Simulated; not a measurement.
# W_Na (site 2) (+5) in a 60-atom cell of Na4WO5 (P-1), part 2 of 2

Aim: the structure, spin and electronic states of W_Na (site 2) in Na4WO5 (P-1) with charge +5. The model is a cell of 60 host atoms with 1 Na taken out and 1 W put in.

Plane-wave PAW DFT, PBEsol; relaxation and single points of a defect supercell at fixed charge in a uniform background.

So far: Starting point; Relaxing the atoms, PBEsol.

## (2) Relaxing the atoms, PBEsol (continued)

Level of this step: plane-wave PAW DFT, PBEsol; relaxation of all atoms of a defect supercell at fixed charge in a uniform background.

Step by step:

| step | energy less that of the first step (eV) | largest force component (eV/Å) |
| --- | --- | --- |
| 1 | 0.0000 | 7.0187 |
| 2 | -6.0242 | 3.6371 |
| 3 | -9.9177 | 3.5781 |
| 4 | -12.6345 | 2.0833 |
| 5 | -13.6902 | 1.3776 |
| 6 | -14.0376 | 1.6344 |
| 7 | -14.2550 | 0.4752 |
| 8 | -14.2894 | 0.1647 |
| 9 | -14.3134 | 0.0620 |
| 10 | -14.3175 | 0.0198 |
| 11 | -14.3175 | 0.0198 |

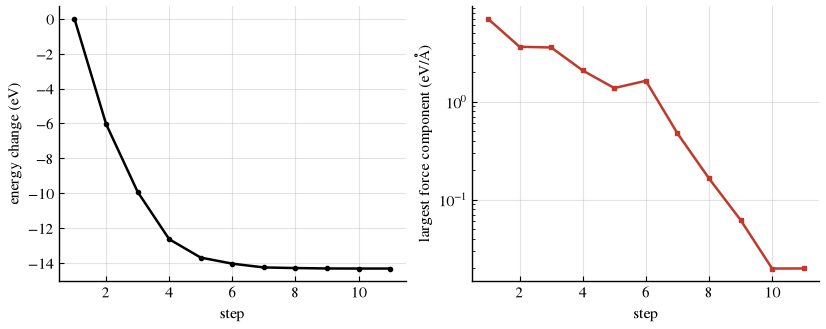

Energy and largest force along the relaxation.

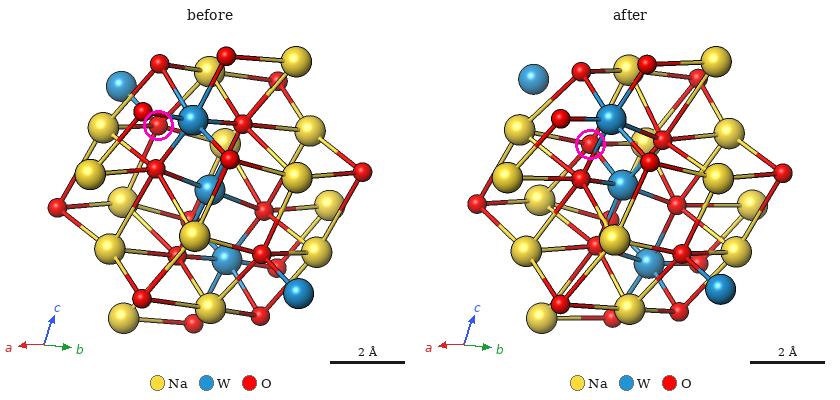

Before and after: the atoms that start within 5 Å of the centre. O59, which moves most, is ringed if it is among them. Bonds to atoms that aren't drawn are left out.

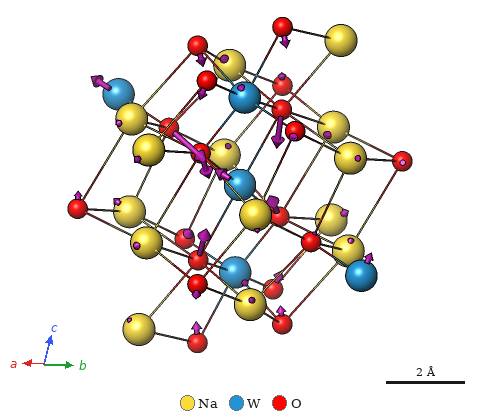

Displacements in the relaxation from the typed sites near the centre, exaggerated, the mean shift taken out; the longest in the cell stands for 0.71 Å.

The atoms that moved most (Å, from the sites as typed, ahead of the random displacement, the mean shift of all atoms taken out):

| atom | dx | dy | dz | length |
| --- | --- | --- | --- | --- |
| O59 | -0.300 | 0.505 | -0.394 | 0.708 |
| O44 | 0.075 | 0.390 | 0.368 | 0.541 |
| O48 | -0.059 | -0.252 | -0.449 | 0.518 |
| W26 | 0.158 | -0.339 | 0.165 | 0.409 |
| O41 | 0.230 | 0.244 | 0.229 | 0.406 |
| O39 | -0.182 | -0.165 | -0.270 | 0.365 |
| W18 | 0.164 | -0.191 | 0.129 | 0.283 |
| O50 | 0.130 | -0.194 | -0.106 | 0.257 |

The largest force component ends at 0.0198 eV/Å, within the tolerance of 0.02 eV/Å. The energy fell by 14.32 eV, counted from the randomly displaced start.

Neighbours of W18 at the end:

| atom | distance (Å) |
| --- | --- |
| O59 | 1.764 |
| O44 | 1.874 |
| O48 | 1.893 |
| O39 | 1.938 |
| O41 | 1.969 |
| O57 | 3.024 |
| Na11 | 3.125 |
| Na3 | 3.148 |
| Na8 | 3.190 |
| Na24 | 3.191 |

## (3) Levels and charges at this geometry

This run also reports how far each state near the gap is spread.

qp5.point/input.yaml

```yaml
crystal:
  checkpoint: "../qp5.relax_smeared.run"
  host: checkpoint
total_charge: 5
basis:
  ecutwfc: 420
  xc_grid: 2
hamiltonian:
  xc: pbesol
kpoints:
  mp_grid: { grid: [1, 1, 1], shift: [0.25, 0.25, 0.25] }
scf:
  occupations: { method: fermi_dirac, width: 0.01 }
  max_iter: 100
output:
  forces: true
  eigenvalues: true
  charged_corrections:
    epsilon: [[3.42, 0.15, 0.03], [0.15, 3.28, -0.06], [0.03, -0.06, 3.5]]
    static_epsilon: [[11.4, -1.91, 0.15], [-1.91, 12.44, -2.2], [0.15, -2.2, 15.45]]
    defect_position: [0.666667, 0.833333, 0.5]
  eigenstates: { localisation: true }
  populations: true
  band_densities: [{ bands: [v1, v1] }, { bands: [c1, c1] }]
  write_density: true
  write_potential: true
  volumetric_format: npy
checkpoint:
  read: "../qp5.relax_smeared.run"
  write: "../qp5.point.run"
  compress: false
  write_wavefunctions: false
  write_every: 100000
```

On the command line:

```console
dft run input.yaml --threads 4 --pin off --max-ram 6594MiB --backend cpu --events-out ev --progress --plain --runs-dir out
```

Numbers of over 12 decimals in the logs are rounded to 6 here.

The program printed:

```text
[...]
crystal.checkpoint: the structure is that of <dir>, a `relax` run, at its step 11: its result, under pbesol at a charge of 5 e; 60 atoms read, 0 with a starting moment; crystal.structure_sha256 for this input is
[...]
Crystal: 60 atoms, lattice volume = 718.117 Å³
Basis set: ecut = 420 eV, 14055 PW (Γ), exchange–correlation on 160×120×120 points (8 copies of the dense FFT grid, shifted against one another)
Bands: 300, of which v1, the nominal top of the filled ones, is band 240 counted from 1 (239 counted from 0)
Symmetry: 1 space group operations
[...]
k-points: 1
[...]
SCF iter   1: F=—  HF=-122651.698776 eV  |F-HF|=—  |Δ(HF+E_count)|=         —  Δρ=1.31e-6  dr2=1.55e-8  ethr=1.02e-11  ⟨swp⟩=3.0  Hψ=736  notcnv=0
[...]
SCF iter   2: F=-122651.698776 eV  HF=-122651.698776 eV  |F-HF|=8.63e-9  |Δ(HF+E_count)|=   1.20e-8  Δρ=8.53e-7  dr2=7.68e-9  ethr=3.23e-12  ⟨swp⟩=6.0  Hψ=1338  notcnv=0
SCF 1 converged in 2 iterations: F = -122651.698776 eV  dr2 = 7.68e-9
[...]
SCF converged after 2 iterations
Free energy (F): -122651.698776 eV
[...]
Internal energy: -122651.698776 eV  (E = F + TS)
E sigma→0 (E₀):  -122651.698776 eV
Fermi energy:    7.804289 eV
[...]
--- Forces (eV/Å), atoms counted from 1 ---
  atom   1  Na    -0.00240051    -0.00025036     0.00014371
  atom   2  Na    -0.00016933     0.00438557     0.00097694
  [... 6 atoms left out ...]
  atom   9  Na    -0.00111988    -0.00240370    -0.00072830
  [... 4 atoms left out ...]
  atom  14  Na     0.00042104     0.00539338     0.00053527
  [... 3 atoms left out ...]
  atom  18  W     -0.00075112     0.01619381     0.00276091
  [... 4 atoms left out ...]
  atom  23  Na     0.00295935     0.00207625     0.00259837
  [... 15 atoms left out ...]
  atom  39  O      0.00307285    -0.00802943    -0.00737848
  [... 1 atom left out ...]
  atom  41  O     -0.00437722     0.00791813     0.00234324
  [... 2 atoms left out ...]
  atom  44  O      0.00396451    -0.00133264     0.00491140
  [... 3 atoms left out ...]
  atom  48  O     -0.00550298    -0.00848732     0.00511517
  [... 8 atoms left out ...]
  atom  57  O      0.00655707    -0.01085001     0.01080645
  [... 1 atom left out ...]
  atom  59  O     -0.00390257    -0.00027007    -0.00409083
  [... 1 atom left out ...]
  max |Σ_I F_I| component: 1.56e-5 eV/Å
[...]
F Makov-Payne    = n/a  (the rows are of the electrons' constant alone; dft place-levels tells what screens the charge)
[...]
--- Band table (eV) ---
[...]
--- Löwdin populations: 60 sites ---
  site symbol       q [e]
     0     Na      8.2254
     1     Na      8.2351
  [... 6 atoms left out ...]
     8     Na      8.2443
  [... 4 atoms left out ...]
    13     Na      8.2541
  [... 3 atoms left out ...]
    17      W     12.1876
  [... 4 atoms left out ...]
    22     Na      8.2295
  [... 15 atoms left out ...]
    38      O      6.7652
  [... 1 atom left out ...]
    40      O      6.7765
  [... 2 atoms left out ...]
    43      O      6.7492
  [... 3 atoms left out ...]
    47      O      6.7584
  [... 8 atoms left out ...]
    56      O      6.7691
  [... 1 atom left out ...]
    58      O      6.6185
  [... 1 atom left out ...]
  spilling = 0.003945 (of n_electrons = 480.000000)
--- Band densities, each state counted as filled ---
  window                                       electrons  max residual (eV)  cut levels
  bands: [v1, v1]                               2.000000            8.1e-10           0
  bands: [c1, c1]                               2.000000             7.1e-6           0
```

Run time: 3.7 s. Hardware: 4 threads of AMD EPYC 9R45, shared host; peak memory 1.4 GiB; 13 s of CPU time.

States next to the filling edge at the first k-point, on the run's own zero (eigenstates.tsv). The participation number counts the atoms that a state is spread over, of 60; bands count from 0.

| spin | band | energy (eV) | occupation | participation | largest share on | share |
| --- | --- | --- | --- | --- | --- | --- |
| both | 234 | 5.968 | 2.00 | 10.8 | O32 | 0.20 |
| both | 235 | 6.019 | 2.00 | 10.3 | O37 | 0.15 |
| both | 236 | 6.043 | 2.00 | 11.0 | O45 | 0.19 |
| both | 237 | 6.083 | 2.00 | 11.5 | O36 | 0.17 |
| both | 238 | 6.182 | 2.00 | 7.9 | O57 | 0.19 |
| both | 239 | 6.560 | 2.00 | 5.4 | O54 | 0.32 |
| both | 240 | 9.049 | 0.00 | 4.0 | W18 | 0.47 |
| both | 241 | 9.364 | 0.00 | 7.0 | W18 | 0.29 |
| both | 242 | 9.603 | 0.00 | 7.1 | W27 | 0.27 |
| both | 243 | 9.702 | 0.00 | 6.9 | W29 | 0.32 |
| both | 244 | 9.774 | 0.00 | 10.2 | W27 | 0.24 |

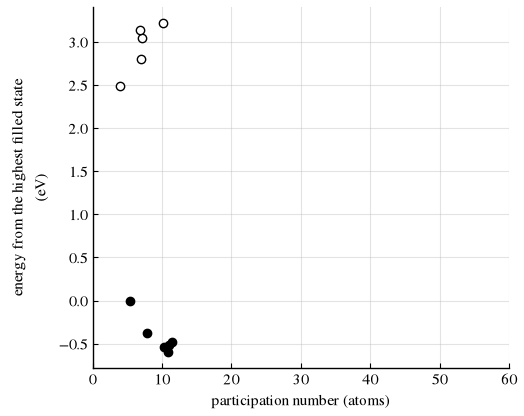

States next to the filling edge at the first k-point: energy against spread. Filled marks are occupied, open marks empty.

Under PBEsol at one point at (¼, ¼, ¼), the highest filled state is spread over 5 of 60 atoms, and the lowest empty one, 2.49 eV above it, is spread over 4 of 60 atoms.

Valence electrons by atom (Löwdin), nearest atoms first, with the excess over far atoms of the same element, which can also hold differences between inequivalent host sites (the log counts sites from 0):

| atom | distance from the centre (Å) | electrons | excess |
| --- | --- | --- | --- |
| W18 | 0.29 | 12.188 | -0.045 |
| O48 | 1.83 | 6.758 | -0.020 |
| O44 | 1.87 | 6.749 | -0.029 |
| O41 | 1.89 | 6.777 | -0.002 |
| O39 | 1.96 | 6.765 | -0.013 |
| O59 | 2.05 | 6.618 | -0.160 |
| O57 | 2.74 | 6.769 | -0.009 |
| Na23 | 3.18 | 8.229 | -0.003 |

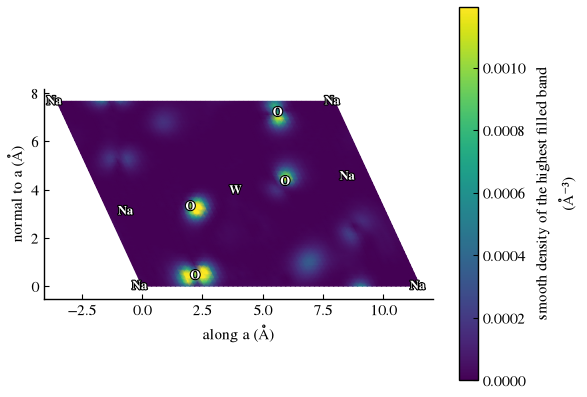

Smooth density of the highest filled band in the ac plane at fractional y = 0.833, through the centre, with atoms of Na and W and O within 0.45 Å of it.

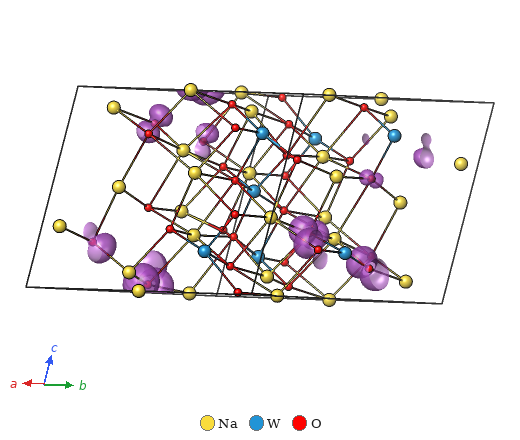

Surface of smooth density of the highest filled band = 0.045 Å⁻³, which holds about 70 % of the integral of its size. Bonds to atoms that aren't drawn are left out.

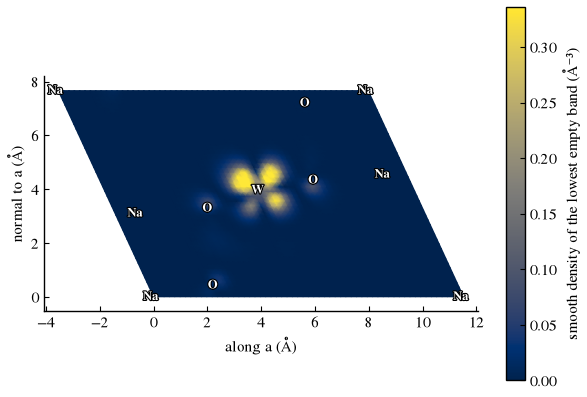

Smooth density of the lowest empty band in the ac plane at fractional y = 0.833, through the centre, with atoms of Na and W and O within 0.45 Å of it.

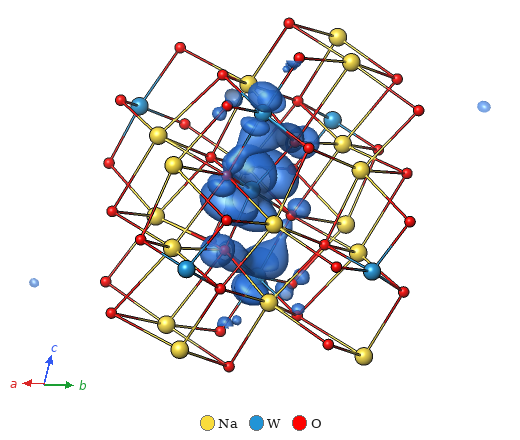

Surface of smooth density of the lowest empty band = 0.035 Å⁻³, which holds about 70 % of the integral of its size. Atoms within 5.5 Å of the centre are drawn.

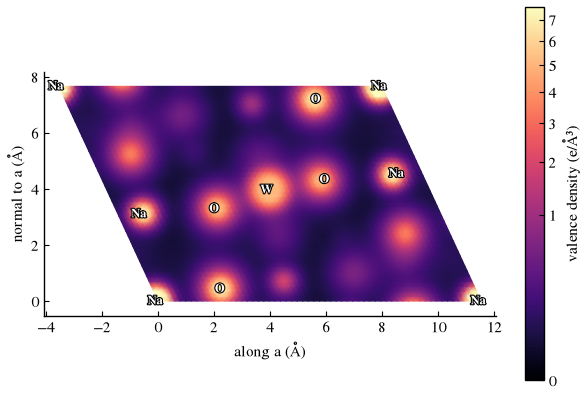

Valence density in the ac plane at fractional y = 0.833, through the centre, with atoms of Na and W and O within 0.45 Å of it. It is the smooth field of the valence electrons, not physical close to the nuclei. The colour scale is stretched toward low values.

## (4) Summary of results

```yaml
charge: +5
total_moment: none, the run has no spin polarisation
energy_gained_in_the_first_finished_relaxation_of_this_state_as_set_up: 14.32 eV, from the randomly displaced start
largest_displacement_from_the_ideal_sites: 0.71 Å
neighbours_of_w18: O 1.76, O 1.87, O 1.89, O 1.94, O 1.97, O 3.02 Å
move_of_w18_off_its_site: 0.28 Å
highest_filled_state_at_the_first_k_point: spread over 5 of 60 atoms
lowest_empty_state_at_the_first_k_point: 2.49 eV above it, spread over 4 of 60 atoms
```

What this shows: At charge +5 the cell relaxes by 14.32 eV from its start (a figure that depends in part on that start) in its first finished relaxation; after the last one (PBEsol) atoms stand up to 0.71 Å from the ideal sites; at the first k-point the highest filled state is spread over 5 of 60 atoms and the lowest empty one lies 2.49 eV above it. The energy fell by 14.317 eV from the randomly displaced start; against the sites as typed, O59 ends farthest off, by 0.71 Å, once the mean shift is taken out. Atoms in the farther half of the cell moved by 0.12 Å (median): the host may distort by itself, the coarse k-points may move its atoms, or the cell is too small for the defect's strain, so these moves and energies may not be those of an isolated defect. Fixed occupations did not converge here, and a width of 0.01 eV did. What this leaves open: one k-point off the zone centre stands for the whole zone; the images are only 8.4 Å apart; PBEsol makes the gap too small and tends to spread out bound carriers; spin–orbit coupling, which can matter with heavy atoms, is left out.

[Logs are printed without paths, hosts, clocks, repeated set-up lines and the standing remarks that a program may print on its own settings, such as how far it seeks lower states.]

[Hosts, paths, dates, database ids (printed as entryN), source tags and the programs' standing remarks are cut or masked in the printed files.]

[A defect's name tells the site on which it was built; relaxed atoms can leave that site.]

[For some hosts the program warned that the k-mesh of the response run may be too coarse for force constants and the static dielectric constant; such warnings are not shown here.]
